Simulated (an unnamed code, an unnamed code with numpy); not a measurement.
# SnSe2: the band gap under zero-point and thermal motion, part 2 of 3

Wanted: the zero-point renormalisation and temperature dependence of the gap of SnSe2. The cell was relaxed beforehand at this level; its volume lies 0.7 % over that of the starting entry.

unnamed code; DFT PBEsol, scalar-relativistic, plane waves, PAW.

So far. Step 7 (Displaced supercell, sign 1): The run ends at a pressure of -0.14 GPa. Step 8 (Thermal line, sign -1): The run ends at a pressure of 0.70 GPa.

## (9) The gap's renormalisation, supercell 2×2×1, supercell k mesh 3×3×3

Each thermal configuration displaces all atoms of the supercell along all modes at once, with r.m.s. amplitudes and random signs, and is paired with its mirror image. A pair's edges are averaged and taken against the cell at rest. The pairs give the spread. Only the first pair of displaced runs is shown.

This step: DFT PBEsol, scalar-relativistic, plane waves, PAW (unnamed code with numpy post-processing).

This step gave:

```yaml
gap_at_rest: 0.4627 eV
modes_left_out: 0
atoms: 12
zero_point_renormalisation: -21.6 meV
froehlich_term_left_out: -29.6 meV at 0 K: isotropic Froehlich term of the waves longer than the supercell, not in the shifts above
```

Fixed cell; edges from the mean electrostatic potential; means over the degenerate sets; no Froehlich term for waves longer than the supercell; rows above 0 K are left out, by a rule for cells under 30 atoms. Renormalisation, by row:

| T (K) | pairs of lines | gap shift (meV) | standard error (meV) | valence edge (meV) | conduction edge (meV) | potential energy (meV/atom) | harmonic value (meV/atom) | pressure change (GPa) |
| --- | --- | --- | --- | --- | --- | --- | --- | --- |
| 0 | 6 | -21.6 | 5.3 | 9.3 | -12.3 | 11.73 | 11.8 | 0.19 |

## (10) Phonons, q mesh 3×3×2

This step: DFT PBEsol, scalar-relativistic, plane waves, PAW (unnamed code).

System of this step: SnSe2. Symmetry: P-3m1, No. 164, trigonal system. The conventional cell has a = 3.818 Å, b = 3.818 Å, c = 6.156 Å, α = 90.00°, β = 90.00°, γ = 120.00°. Nearest to Sn lie 6 Se at 2.72 Å. Nearest to Se lie 3 Sn at 2.72 Å. Farther neighbours and most contacts between anions are not listed.

The input, input.yaml:

```yaml
crystal:
  lattice:
    - [3.8178116387, 0.0, 0.0]
    - [-1.9089058194, 3.3063218659, 0.0]
    - [0.0, 0.0, 6.1563051943]
  atoms:
    - { symbol: Sn, position: [0.0, 0.0, 0.0] }
    - { symbol: Se, position: [0.3333333333, 0.6666666667, 0.2577212256] }
    - { symbol: Se, position: [0.6666666667, 0.3333333333, 0.7422787744] }
kpoints:
  mp_grid: { grid: [12, 12, 6] }
hamiltonian:
  xc: pbesol
scf:
  occupations: { method: fixed }
output:
  eigenvalues: true
phonons:
  method: dfpt
  qmesh: [3, 3, 2]
  temperatures: { t_max: 1000, t_step: 50 }
  qpath:
    path:
      - [[0.0, 0.0, 0.0], [0.5, 0.0, 0.0], [0.33333333, 0.33333333, 0.0], [0.0, 0.0, 0.0], [0.0, 0.0, 0.5], [0.5, 0.0, 0.5], [0.33333333, 0.33333333, 0.5], [0.0, 0.0, 0.5]]
      - [[0.5, 0.0, 0.5], [0.5, 0.0, 0.0]]
      - [[0.33333333, 0.33333333, 0.0], [0.33333333, 0.33333333, 0.5]]
    npoints: 10
```

Started as:

```sh
dft run input.yaml --threads 16 --pin off --max-ram 61440MiB --backend cuda --events-out ev --progress --plain --runs-dir out
```

Wall time 27 s (1 × NVIDIA GB200 with 16 threads of Arm Neoverse V2, shared host); peak memory 5.7 GiB; 2.7 min of CPU time.

LO-TO term included. The phonon branches at the labelled points (cm⁻¹):

| point | branch 1 | branch 2 | branch 3 | branch 4 | branch 5 | branch 6 | branch 7 | branch 8 | branch 9 |
| --- | --- | --- | --- | --- | --- | --- | --- | --- | --- |
| Γ | 0 | 0 | 0 | 119 | 119 | 144 | 180 | 201 | 244 |
| M | 58 | 66 | 102 | 116 | 145 | 158 | 170 | 171 | 216 |
| K | 51 | 108 | 108 | 145 | 145 | 152 | 154 | 188 | 188 |
| Γ | 0 | 0 | 0 | 119 | 119 | 144 | 180 | 201 | 244 |
| A | 21 | 21 | 26 | 108 | 108 | 150 | 150 | 181 | 251 |
| L | 53 | 70 | 114 | 117 | 141 | 152 | 170 | 171 | 214 |
| H | 55 | 110 | 110 | 136 | 136 | 152 | 158 | 190 | 190 |
| A | 21 | 21 | 26 | 108 | 108 | 150 | 150 | 181 | 251 |
| jump to L | 53 | 70 | 114 | 117 | 141 | 152 | 170 | 171 | 214 |
| M | 58 | 66 | 102 | 116 | 145 | 158 | 170 | 171 | 216 |
| jump to K | 51 | 108 | 108 | 145 | 145 | 152 | 154 | 188 | 188 |
| H | 55 | 110 | 110 | 136 | 136 | 152 | 158 | 190 | 190 |

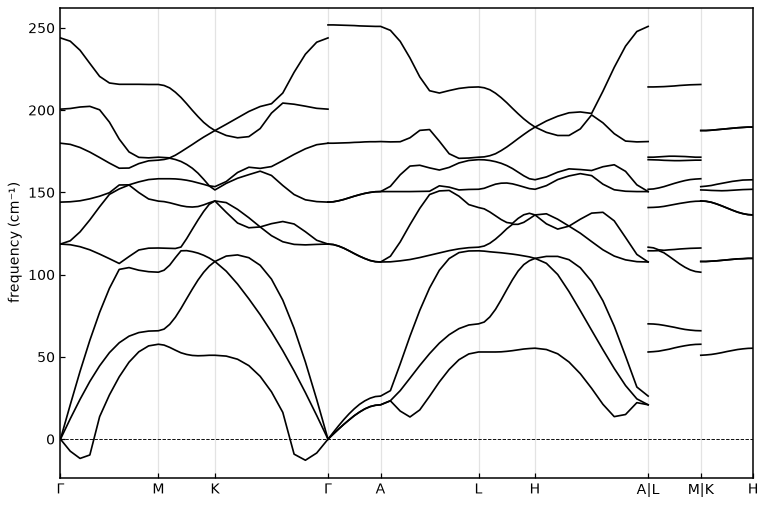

Phonon branches along the path.

The highest branch reaches 252 cm⁻¹ on this path, at Γ. A branch goes imaginary (drawn negative), down to -12.8 cm⁻¹ between K and Γ, between computed points or near Γ, where interpolation can make such dips.

## (11) Reference at rest, 54 atoms

System of this step: SnSe2. The cell holds 54 atoms: 18 Sn and 36 Se. Cell: a = 11.453 Å, b = 11.453 Å, c = 12.313 Å, α = 90.0°, β = 90.0°, γ = 120.0°. It derives from SnSe2, repeated 3×3×2.

The input, input.yaml:

```yaml
crystal:
  lattice:
    - [11.453434916, 1.0e-10, 0.0]
    - [-5.7267174581, 9.9189655978, 0.0]
    - [0.0, 0.0, 12.3126103886]
  atoms:
    - { symbol: Sn, position: [0.0, 0.0, 0.0] }
    - { symbol: Sn, position: [0.3333333333, 0.0, 0.0] }
    - { symbol: Sn, position: [0.6666666667, 0.0, 0.0] }
    - { symbol: Sn, position: [0.0, 0.3333333333, 0.0] }
    - { symbol: Sn, position: [0.3333333333, 0.3333333333, 0.0] }
    - { symbol: Sn, position: [0.6666666667, 0.3333333333, 0.0] }
    - { symbol: Sn, position: [0.0, 0.6666666667, 0.0] }
    - { symbol: Sn, position: [0.3333333333, 0.6666666667, 0.0] }
    - { symbol: Sn, position: [0.6666666667, 0.6666666667, 0.0] }
    - { symbol: Sn, position: [0.0, 0.0, 0.5] }
    - { symbol: Sn, position: [0.3333333333, 0.0, 0.5] }
    - { symbol: Sn, position: [0.6666666667, 0.0, 0.5] }
    - { symbol: Sn, position: [0.0, 0.3333333333, 0.5] }
    - { symbol: Sn, position: [0.3333333333, 0.3333333333, 0.5] }
    - { symbol: Sn, position: [0.6666666667, 0.3333333333, 0.5] }
    - { symbol: Sn, position: [0.0, 0.6666666667, 0.5] }
    - { symbol: Sn, position: [0.3333333333, 0.6666666667, 0.5] }
    - { symbol: Sn, position: [0.6666666667, 0.6666666667, 0.5] }
    - { symbol: Se, position: [0.1111111111, 0.2222222222, 0.1288606128] }
    - { symbol: Se, position: [0.4444444444, 0.2222222222, 0.1288606128] }
    - { symbol: Se, position: [0.7777777778, 0.2222222222, 0.1288606128] }
    - { symbol: Se, position: [0.1111111111, 0.5555555556, 0.1288606128] }
    - { symbol: Se, position: [0.4444444444, 0.5555555556, 0.1288606128] }
    - { symbol: Se, position: [0.7777777778, 0.5555555556, 0.1288606128] }
    - { symbol: Se, position: [0.1111111111, 0.8888888889, 0.1288606128] }
    - { symbol: Se, position: [0.4444444444, 0.8888888889, 0.1288606128] }
    - { symbol: Se, position: [0.7777777778, 0.8888888889, 0.1288606128] }
    - { symbol: Se, position: [0.1111111111, 0.2222222222, 0.6288606128] }
    - { symbol: Se, position: [0.4444444444, 0.2222222222, 0.6288606128] }
    - { symbol: Se, position: [0.7777777778, 0.2222222222, 0.6288606128] }
    - { symbol: Se, position: [0.1111111111, 0.5555555556, 0.6288606128] }
    - { symbol: Se, position: [0.4444444444, 0.5555555556, 0.6288606128] }
    - { symbol: Se, position: [0.7777777778, 0.5555555556, 0.6288606128] }
    - { symbol: Se, position: [0.1111111111, 0.8888888889, 0.6288606128] }
    - { symbol: Se, position: [0.4444444444, 0.8888888889, 0.6288606128] }
    - { symbol: Se, position: [0.7777777778, 0.8888888889, 0.6288606128] }
    - { symbol: Se, position: [0.2222222222, 0.1111111111, 0.3711393872] }
    - { symbol: Se, position: [0.5555555556, 0.1111111111, 0.3711393872] }
    - { symbol: Se, position: [0.8888888889, 0.1111111111, 0.3711393872] }
    - { symbol: Se, position: [0.2222222222, 0.4444444444, 0.3711393872] }
    - { symbol: Se, position: [0.5555555556, 0.4444444444, 0.3711393872] }
    - { symbol: Se, position: [0.8888888889, 0.4444444444, 0.3711393872] }
    - { symbol: Se, position: [0.2222222222, 0.7777777778, 0.3711393872] }
    - { symbol: Se, position: [0.5555555556, 0.7777777778, 0.3711393872] }
    - { symbol: Se, position: [0.8888888889, 0.7777777778, 0.3711393872] }
    - { symbol: Se, position: [0.2222222222, 0.1111111111, 0.8711393872] }
    - { symbol: Se, position: [0.5555555556, 0.1111111111, 0.8711393872] }
    - { symbol: Se, position: [0.8888888889, 0.1111111111, 0.8711393872] }
    - { symbol: Se, position: [0.2222222222, 0.4444444444, 0.8711393872] }
    - { symbol: Se, position: [0.5555555556, 0.4444444444, 0.8711393872] }
    - { symbol: Se, position: [0.8888888889, 0.4444444444, 0.8711393872] }
    - { symbol: Se, position: [0.2222222222, 0.7777777778, 0.8711393872] }
    - { symbol: Se, position: [0.5555555556, 0.7777777778, 0.8711393872] }
    - { symbol: Se, position: [0.8888888889, 0.7777777778, 0.8711393872] }
kpoints:
  mp_grid: { grid: [2, 2, 2] }
hamiltonian:
  xc: pbesol
scf:
  occupations: { method: gaussian, width: 0.01 }
  n_extra_bands: 13
output:
  stress: true
  eigenvalues: true
  eigenstates:
    kpoints:
      - [0.515273371, 0.242328647, 0.999968719]
      - [0.757602018, 0.757671353, 0.999968719]
      - [0.757602018, 0.484726629, 3.1281e-05]
      - [0.645630788, 0.354369212, 0.313435011]
      - [1.0, 0.645630788, 0.313435011]
      - [0.645630788, 0.0, 0.686564989]
```

The job ended after 3.2 s (1 × NVIDIA GB200 with 16 threads; peak memory 1.6 GiB).

From the run's Fermi level; bands 1 to 414 are filled. Levels at the listed points:

```
    k1      k2      k3  band 412 (eV)  band 413 (eV)  band 414 (eV)  band 415 (eV)  band 416 (eV)  band 417 (eV)
0.5153  0.2423       1        -0.3422        -0.3422        -0.2683         0.6451         0.6453          0.973
0.7576  0.7577       1        -0.3422        -0.3422        -0.2683         0.6451         0.6453          0.973
0.7576  0.4847       0        -0.3422        -0.3422        -0.2683         0.6451         0.6453          0.973
0.6456  0.3544  0.3134         -0.494        -0.4838        -0.3222          0.197         0.6709          1.029
     1  0.6456  0.3134         -0.494        -0.4838        -0.3222          0.197         0.6709          1.029
0.6456       0  0.6866         -0.494        -0.4838        -0.3222          0.197         0.6709          1.029
```

The run ends at a pressure of 0.04 GPa.

## (12) The gap's renormalisation, supercell 3×3×2, supercell k mesh 2×2×2

This step: DFT PBEsol, scalar-relativistic, plane waves, PAW (unnamed code with numpy post-processing).

## (13) Phonons, q mesh 4×4×2

This step: DFT PBEsol, scalar-relativistic, plane waves, PAW (unnamed code).

System of this step: SnSe2. The structure is trigonal, space group P-3m1 (No. 164). The conventional cell has a = 3.818 Å, b = 3.818 Å, c = 6.156 Å, α = 90.00°, β = 90.00°, γ = 120.00°. Nearest to Sn lie 6 Se at 2.72 Å. Nearest to Se lie 3 Sn at 2.72 Å. Farther neighbours and most contacts between anions are not listed.

The input, input.yaml:

```yaml
crystal:
  lattice:
    - [3.8178116387, 0.0, 0.0]
    - [-1.9089058194, 3.3063218659, 0.0]
    - [0.0, 0.0, 6.1563051943]
  atoms:
    - { symbol: Sn, position: [0.0, 0.0, 0.0] }
    - { symbol: Se, position: [0.3333333333, 0.6666666667, 0.2577212256] }
    - { symbol: Se, position: [0.6666666667, 0.3333333333, 0.7422787744] }
kpoints:
  mp_grid: { grid: [12, 12, 6] }
hamiltonian:
  xc: pbesol
scf:
  occupations: { method: fixed }
output:
  eigenvalues: true
phonons:
  method: dfpt
  qmesh: [4, 4, 2]
  temperatures: { t_max: 1000, t_step: 50 }
  qpath:
    path:
      - [[0.0, 0.0, 0.0], [0.5, 0.0, 0.0], [0.33333333, 0.33333333, 0.0], [0.0, 0.0, 0.0], [0.0, 0.0, 0.5], [0.5, 0.0, 0.5], [0.33333333, 0.33333333, 0.5], [0.0, 0.0, 0.5]]
      - [[0.5, 0.0, 0.5], [0.5, 0.0, 0.0]]
      - [[0.33333333, 0.33333333, 0.0], [0.33333333, 0.33333333, 0.5]]
    npoints: 10
```

It took 21 s on 1 × NVIDIA GB200 with 16 threads; peak memory 5.7 GiB.

## (14) Reference at rest, 96 atoms

System of this step: SnSe2. The cell holds 96 atoms: 32 Sn and 64 Se. Cell: a = 15.271 Å, b = 15.271 Å, c = 12.313 Å, α = 90.0°, β = 90.0°, γ = 120.0°. It derives from SnSe2, repeated 4×4×2.

The input, input.yaml:

```yaml
crystal:
  lattice:
    - [15.2712465546, 1.0e-10, 0.0]
    - [-7.6356232774, 13.2252874637, 0.0]
    - [0.0, 0.0, 12.3126103886]
  atoms:
    - { symbol: Sn, position: [0.0, 0.0, 0.0] }
    - { symbol: Sn, position: [0.25, 0.0, 0.0] }
    - { symbol: Sn, position: [0.5, 0.0, 0.0] }
    - { symbol: Sn, position: [0.75, 0.0, 0.0] }
    - { symbol: Sn, position: [0.0, 0.25, 0.0] }
    - { symbol: Sn, position: [0.25, 0.25, 0.0] }
    - { symbol: Sn, position: [0.5, 0.25, 0.0] }
    - { symbol: Sn, position: [0.75, 0.25, 0.0] }
    - { symbol: Sn, position: [0.0, 0.5, 0.0] }
    - { symbol: Sn, position: [0.25, 0.5, 0.0] }
    - { symbol: Sn, position: [0.5, 0.5, 0.0] }
    - { symbol: Sn, position: [0.75, 0.5, 0.0] }
    - { symbol: Sn, position: [0.0, 0.75, 0.0] }
    - { symbol: Sn, position: [0.25, 0.75, 0.0] }
    - { symbol: Sn, position: [0.5, 0.75, 0.0] }
    - { symbol: Sn, position: [0.75, 0.75, 0.0] }
    - { symbol: Sn, position: [0.0, 0.0, 0.5] }
    - { symbol: Sn, position: [0.25, 0.0, 0.5] }
    - { symbol: Sn, position: [0.5, 0.0, 0.5] }
    - { symbol: Sn, position: [0.75, 0.0, 0.5] }
    - { symbol: Sn, position: [0.0, 0.25, 0.5] }
    - { symbol: Sn, position: [0.25, 0.25, 0.5] }
    - { symbol: Sn, position: [0.5, 0.25, 0.5] }
    - { symbol: Sn, position: [0.75, 0.25, 0.5] }
    - { symbol: Sn, position: [0.0, 0.5, 0.5] }
    - { symbol: Sn, position: [0.25, 0.5, 0.5] }
    - { symbol: Sn, position: [0.5, 0.5, 0.5] }
    - { symbol: Sn, position: [0.75, 0.5, 0.5] }
    - { symbol: Sn, position: [0.0, 0.75, 0.5] }
    - { symbol: Sn, position: [0.25, 0.75, 0.5] }
[... 60 atom lines left out ...]
    - { symbol: Se, position: [0.6666666667, 0.5833333333, 0.8711393872] }
    - { symbol: Se, position: [0.9166666667, 0.5833333333, 0.8711393872] }
    - { symbol: Se, position: [0.1666666667, 0.8333333333, 0.8711393872] }
    - { symbol: Se, position: [0.4166666667, 0.8333333333, 0.8711393872] }
    - { symbol: Se, position: [0.6666666667, 0.8333333333, 0.8711393872] }
    - { symbol: Se, position: [0.9166666667, 0.8333333333, 0.8711393872] }
kpoints:
  mp_grid: { grid: [2, 2, 2] }
hamiltonian:
  xc: pbesol
scf:
  occupations: { method: gaussian, width: 0.01 }
  n_extra_bands: 24
output:
  stress: true
  eigenvalues: true
  eigenstates:
    kpoints:
      - [0.353697828, 0.323104863, 0.999968719]
      - [0.676802691, 0.676895137, 0.999968719]
      - [0.676802691, 0.646302172, 3.1281e-05]
      - [0.194174384, 0.805825616, 0.313435011]
      - [1.0, 0.194174384, 0.313435011]
      - [0.194174384, 0.0, 0.686564989]
```

It took 6.7 s on 1 × NVIDIA GB200 with 16 threads; peak memory 2 GiB; 25 s of CPU time.

From the run's Fermi level; bands 1 to 736 are filled. Levels at the listed points:

| k1 | k2 | k3 | band 734 (eV) | band 735 (eV) | band 736 (eV) | band 737 (eV) | band 738 (eV) | band 739 (eV) |
| --- | --- | --- | --- | --- | --- | --- | --- | --- |
| 0.3537 | 0.3231 | 1 | -0.2826 | -0.2826 | -0.2821 | 0.7253 | 0.8443 | 0.8444 |
| 0.6768 | 0.6769 | 1 | -0.2826 | -0.2826 | -0.2821 | 0.7253 | 0.8443 | 0.8444 |
| 0.6768 | 0.6463 | 0 | -0.2826 | -0.2826 | -0.2821 | 0.7253 | 0.8443 | 0.8444 |
| 0.1942 | 0.8058 | 0.3134 | -0.4497 | -0.4073 | -0.3522 | 0.1843 | 0.4315 | 0.4315 |
| 1 | 0.1942 | 0.3134 | -0.4497 | -0.4073 | -0.3522 | 0.1843 | 0.4315 | 0.4315 |
| 0.1942 | 0 | 0.6866 | -0.4497 | -0.4073 | -0.3522 | 0.1843 | 0.4315 | 0.4315 |

The run ends at a pressure of 0.00 GPa.

## (15) The gap's renormalisation, supercell 4×4×2, supercell k mesh 2×2×2

This step: DFT PBEsol, scalar-relativistic, plane waves, PAW (unnamed code with numpy post-processing).

Fixed cell; edges from the mean electrostatic potential; means over the degenerate sets; no Froehlich term for waves longer than the supercell. Renormalisation, by row:

```
T (K)  pairs of lines  gap shift (meV)  standard error (meV)  valence edge (meV)  conduction edge (meV)  potential energy (meV/atom)  harmonic value (meV/atom)  pressure change (GPa)
    0               3            -18.1                     3                13.4                   -4.7                        12.18                      12.17                   0.18
  300               3            -67.2                   7.8                56.8                  -10.4                        39.78                      39.84                   0.45
  600               3           -130.8                  14.7               112.8                    -18                        77.25                      77.49                   0.88
```

## (16) Another volume, V/V0 0.985

A slightly different volume, for the modes' and the gap's change with it.

This step: DFT PBEsol, scalar-relativistic, plane waves, PAW (unnamed code).

System of this step: SnSe2. The structure is trigonal, space group P-3m1 (No. 164). The conventional cell has a = 3.799 Å, b = 3.799 Å, c = 6.125 Å, α = 90.00°, β = 90.00°, γ = 120.00°. Nearest to Sn lie 6 Se at 2.70 Å. Nearest to Se lie 3 Sn at 2.70 Å. Farther neighbours and most contacts between anions are not listed.

The input, input.yaml:

```yaml
crystal:
  lattice:
    - [3.7986263317, 0.0, 0.0]
    - [-1.8993131659, 3.2897069028, 0.0]
    - [0.0, 0.0, 6.1253684652]
  atoms:
    - { symbol: Sn, position: [0.0, 0.0, 0.0] }
    - { symbol: Se, position: [0.3333333333, 0.6666666667, 0.2577212256] }
    - { symbol: Se, position: [0.6666666667, 0.3333333333, 0.7422787744] }
kpoints:
  mp_grid: { grid: [12, 12, 6] }
hamiltonian:
  xc: pbesol
scf:
  occupations: { method: fixed }
output:
  forces: true
  stress: true
  eigenvalues: true
relax:
  adjacent_minimum: "off"
  f_tol: 0.001
  max_steps: 60
  cell: { stress_tol: 0.01, fix: [volume] }
```

Run time: 5.8 s. Hardware: 1 × NVIDIA GB200 with 16 threads; peak memory 1.1 GiB.

Relaxation path:

| step | energy less that of the first step (eV) | largest force component (eV/Å) | pressure (GPa) | volume (Å³) |
| --- | --- | --- | --- | --- |
| 1 | 0.0000 | 0.1302 | 1.05 | 76.54 |
| 2 | 0.0046 | 0.2531 | -0.47 | 76.54 |
| 3 | -0.0026 | 0.0033 | 0.38 | 76.54 |
| 4 | -0.0027 | 0.0029 | 0.31 | 76.54 |
| 5 | -0.0027 | 0.0001 | 0.30 | 76.54 |
| 6* | -0.0027 | 0.0001 | 0.30 | 76.54 |

Relaxation steps marked * repeat the geometry before them on a plane-wave basis chosen anew for their cell, so energy and pressure can jump there. Relaxation step 2 was tried and not accepted.

The run keeps the 12 symmetry operations that it works with, so distortions that break them were not tested.

| conventional cell, symmetrised | before | after | change |
| --- | --- | --- | --- |
| a (Å) | 3.799 | 3.814 | +0.4 % |
| b (Å) | 3.799 | 3.814 | +0.4 % |
| c (Å) | 6.125 | 6.076 | -0.8 % |
| volume (Å³/atom) | 25.51 | 25.51 | -0.0 % |

The atoms that moved most (Å, as changes of fractional coordinates times the final cell):

| atom | dx | dy | dz | length |
| --- | --- | --- | --- | --- |
| Se2 | 0.000 | 0.000 | 0.021 | 0.021 |
| Se3 | 0.000 | 0.000 | -0.021 | 0.021 |

Final coordinates:

```xyz
3
Lattice="3.8141 0.0000 0.0000 -1.9071 3.3031 0.0000 0.0000 0.0000 6.0757" Properties=species:S:1:pos:R:3 pbc="T T T"
Sn    0.0000    0.0000    0.0000
Se    0.0000    2.2021    1.5867
Se    1.9071    1.1010    4.4890
```

Numbers from this step:

```yaml
free_energy: -16799.2200 eV
pressure: 0.3027 GPa
energy_per_atom: -5599.7400 eV
volume_per_atom: 25.51 Å³
gap_on_the_ground_state_mesh: 0.4073 eV
direct_gap_on_the_ground_state_mesh: 0.9254 eV
```

The relaxation ends with a largest force component of 9.5e-5 eV/Å.

## (17) Band edges at this volume, V/V0 0.985

The input, input.yaml:

```yaml
crystal:
  lattice:
    - [3.8141336031, 0.0, 0.0]
    - [-1.9070668016, 3.3031365937, 0.0]
    - [0.0, 0.0, 6.0756614213]
  atoms:
    - { symbol: Sn, position: [0.0, 0.0, 0.0] }
    - { symbol: Se, position: [0.3333333333, 0.6666666667, 0.2611532328] }
    - { symbol: Se, position: [0.6666666667, 0.3333333333, 0.7388467672] }
kpoints:
  mp_grid: { grid: [12, 12, 6] }
hamiltonian:
  xc: pbesol
scf:
  occupations: { method: gaussian, width: 0.01 }
  n_extra_bands: 9
output:
  eigenvalues: true
  eigenstates:
    kpoints:
      - [-0.161575543, 0.080776216, -1.564e-05]
      - [-0.451456404, 0.451456404, -0.343282495]
checkpoint:
  read: start.run
  write: ck
  compress: false
  write_wavefunctions: false
  write_every: 100000
```

Wall time 2.9 s (1 × NVIDIA GB200 with 16 threads); peak memory 1.1 GiB; 3 s of CPU time.

From the run's Fermi level; bands 1 to 23 are filled. Levels at the listed points:

```csv
k1,k2,k3,band 21 (eV),band 22 (eV),band 23 (eV),band 24 (eV),band 25 (eV),band 26 (eV)
-0.1616,0.0808,0,-0.8951,-0.7804,-0.2028,1.794,3.628,3.792
-0.4515,0.4515,-0.3433,-2.572,-1.268,-0.963,0.186,3.8,4.889
```

At this level the gap is 0.41 eV on the k-mesh of the self-consistent run, which can miss the band edges.

(Continued in part 3 of 3.)

[Launcher and loader lines and one remark on files are left out of these logs.]

[Logs are printed without paths, hosts, clocks, repeated set-up lines and the standing remarks that a program may print on its own settings, such as how far it seeks lower states.]

[Hosts, paths, dates, database ids (printed as entryN), source tags and the programs' standing remarks are cut or masked in the printed files.]
